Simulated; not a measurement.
# Sn³⁺ in [Kr] 4d10 5s1: an all-electron calculation

Aim: the levels, the sizes of the orbitals and the parts of the energy of the tin ion Sn3+.

The numbers are computed with a radial shooting solver on a logarithmic mesh, Libxc functionals (Dirac Kohn-Sham, BP86, spin-unpolarised, spherical densities, finite nucleus), except any that are marked as measured or tabulated.

**Measured values to compare with.**

NIST reports: ionisation energy of Sn³⁺ 40.74 ± 0.04 eV.

The runs below are set against these values where they give the same quantity.

### Step 1. What is computed

- element: tin (Z = 50)
- charge: +3
- electrons: 47
- configuration: [Kr] 4d10 5s1
- nuclear rms radius: 4.6519 fm

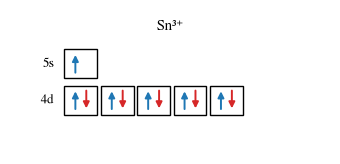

The shells outside the core, filled by Hund's rule for the drawing.

In the logs a row gives level, spin channel, occupation and eigenvalue; Etot, Ekin, Encl (electron-nucleus), Eh (Hartree) and Exc are energies, all in hartree; err is the last residual, it the number of iterations.

### Step 2. The run

Settings of this run:

```text
Z 50
configuration [Kr] 4d10 5s1 5p0 6s0 4f0 5d0
relativity Dirac
functional b88,p86
spin unpolarised
j_filling energy
nucleus finite rms 4.6519 fm
c 137.035999084
```

Output:

```text
1s1/2   1   2.0000       -1066.78982879
2s1/2   1   2.0000        -161.92729099
2p1/2   1   2.0000        -151.33502469
2p3/2   1   4.0000        -142.85519645
3s1/2   1   2.0000         -32.13250593
3p1/2   1   2.0000         -27.82805666
3p3/2   1   4.0000         -26.27979907
3d3/2   1   4.0000         -18.66909932
3d5/2   1   6.0000         -18.34955409
4s1/2   1   2.0000          -6.00676154
4p1/2   1   2.0000          -4.57489741
4p3/2   1   4.0000          -4.29581717
4d3/2   1   4.0000          -2.05045595
4d5/2   1   6.0000          -2.01137961
5s1/2   1   1.0000          -1.32697210
5p1/2   1   0.0000          -1.00853327
5p3/2   1   0.0000          -0.97575411
6s1/2   1   0.0000          -0.54046944
4f5/2   1   0.0000          -0.36656079
4f7/2   1   0.0000          -0.36643795
5d3/2   1   0.0000          -0.56432328
5d5/2   1   0.0000          -0.56061909
Etot -6178.039771982045
Ekin 6505.011266130823
Encl -14944.397045154888
Eh 2426.920332246582
Exc -165.57432520456112
err 5.106428452671952e-09
it 15
```

### Step 3. Radial structure

Radial moments (bohr):

```tsv
level	occupation	energy (eV)	<r>	outermost maximum (interpolated)	90 % within	nodes
1s1/2	2	-29029	0.02905	0.0188	0.0522	0
2s1/2	2	-4406.3	0.1251	0.106	0.194	1
2p1/2	2	-4118.0	0.1058	0.0818	0.173	0
2p3/2	4	-3887.3	0.1112	0.0863	0.181	0
3s1/2	2	-874.37	0.3391	0.308	0.499	2
3p1/2	2	-757.24	0.3299	0.294	0.497	1
3p3/2	4	-715.11	0.3411	0.304	0.512	1
3d3/2	4	-508.01	0.3125	0.249	0.493	0
3d5/2	6	-499.32	0.3161	0.252	0.498	0
4s1/2	2	-163.45	0.8181	0.746	1.18	3
4p1/2	2	-124.49	0.8646	0.772	1.27	2
4p3/2	4	-116.90	0.8941	0.796	1.32	2
4d3/2	4	-55.796	1.074	0.880	1.66	1
4d5/2	6	-54.732	1.087	0.889	1.68	1
5s1/2	1	-36.109	2.109	1.89	3.03	4
5p1/2	0	-27.444	2.415	2.15	3.49	3
5p3/2	0	-26.552	2.484	2.21	3.59	3
5d3/2	0	-15.356	3.486	3.06	5.11	2
5d5/2	0	-15.255	3.511	3.08	5.15	2
```

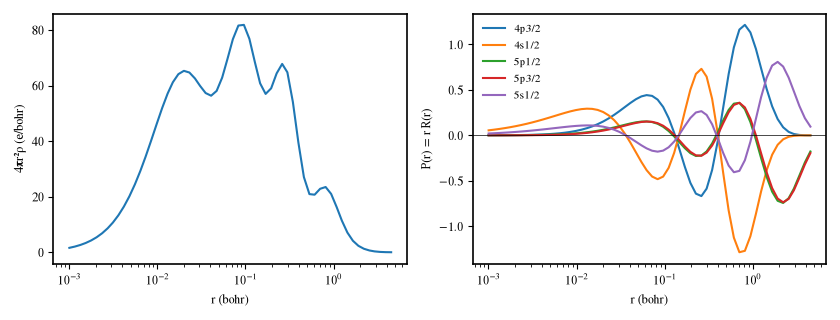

Left: shells in the radial density. Right: radial functions of the outer levels.

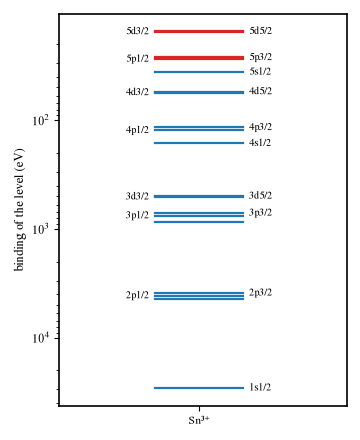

Level scheme on a logarithmic scale; filled levels blue, empty ones red.

Radial Coulomb (F) and exchange (G) integrals, eV:

```tsv
integral	shells	value
F0	5s1/2, 5s1/2	11.607
F0	5s1/2, 4d5/2	14.034
G2	5s1/2, 4d5/2	2.080
F0	5s1/2, 4d3/2	14.061
G2	5s1/2, 4d3/2	2.015
F0	5s1/2, 4p3/2	14.417
G1	5s1/2, 4p3/2	1.050
F0	5s1/2, 5p1/2	10.781
G1	5s1/2, 5p1/2	7.307
F0	4d5/2, 4d5/2	22.656
```

X-ray form factor f at sin θ/λ (1/Å): 0.05: 46.49, 0.15: 42.92, 0.25: 37.66, 0.4: 30.05, 0.6: 23.07, 1: 16.38, 1.5: 10.93.

### Step 4. What came out

| quantity | value |
| --- | --- |
| total energy | -6178.03977 hartree |
| exchange-correlation share of it | 2.68 % |
| −T/E | 1.0529 |
| highest occupied level | 5s1/2, -36.109 eV |
| most extended occupied level | 5s1/2, <r> = 2.11 bohr |
| radius at density 0.001 e/bohr³ | 3.31 bohr |
| maxima of the radial density | 4 |
| ionisation energy, NIST | 40.74 (exp.) eV |

**Reading.** 5 principal shells are occupied and 4 maxima appear in the radial density; where shells overlap, one shows as a shoulder or not at all. −T/E is 1.053: with relativity the kinetic term as defined here no longer equals −E. The top level binds by 36.109 eV, 89 % of the NIST ionisation energy of 40.74 eV; the potential of a semilocal functional falls off too fast, so its top eigenvalue is too shallow. Spin polarisation and multiplet splitting are left out.

Run time: the run behind this took 0.15 s of wall time on one thread (processor not recorded).
